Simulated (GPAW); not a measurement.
# The Sc L₃ absorption edge of ScHO₂ in polarised light

ScHO₂ in the trigonal space group R3̄m, a = 3.233 Å and c = 13.593 Å. Nearest to the absorbing atom are six O at 2.14 Å. The Sc L₃ edge was computed with LDA in GPAW, from dipole transitions into the empty bands. One of the 16 atoms of the repeated cell carries a full core hole. Each line is drawn as a Gaussian of 0.9 eV full width that widens to 3.5 eV at 25 eV.

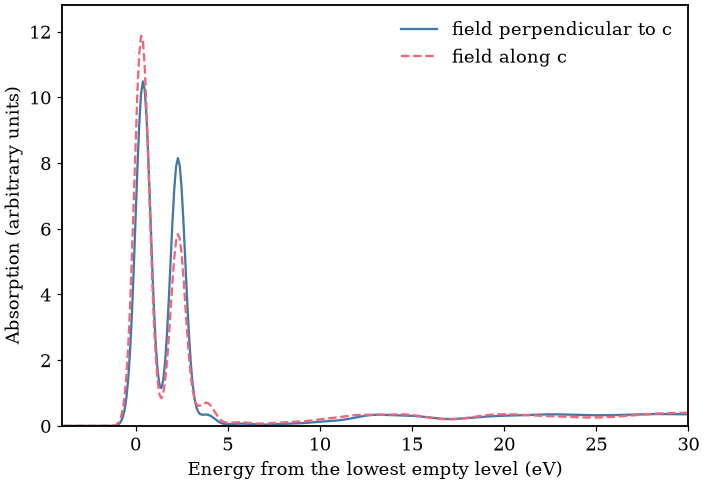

The highest maximum belongs to the field along c, at 0.3 eV; the curve for the field perpendicular to c peaks at 0.4 eV with 88 % of that height. The L₂ edge, which follows at higher energy, isn't included. The coupling between the 2p hole and the 3d electrons, which reshapes the L edges of such metals, is left out. Only 5.9 Å part a hole from its images, so a larger cell could change the shape somewhat. Whether ScHO₂ takes this structure at room conditions isn't tested here.

Run times and hardware (GPAW, LDA, ScHO2, cutoff 500 eV), all on 4 MPI ranks of Intel Xeon 6975P-C (Granite Rapids), shared host:

| run | atoms | k-mesh | spectrum's k-mesh | empty bands | core hole | wall time |
| --- | --- | --- | --- | --- | --- | --- |
| SCF | 4 | 9×9×9 | – | – | – | 39 s |
| core-level spectrum | 16 | 4×4×4 | 5×5×5 | 120 | FCH | 1.9 min |
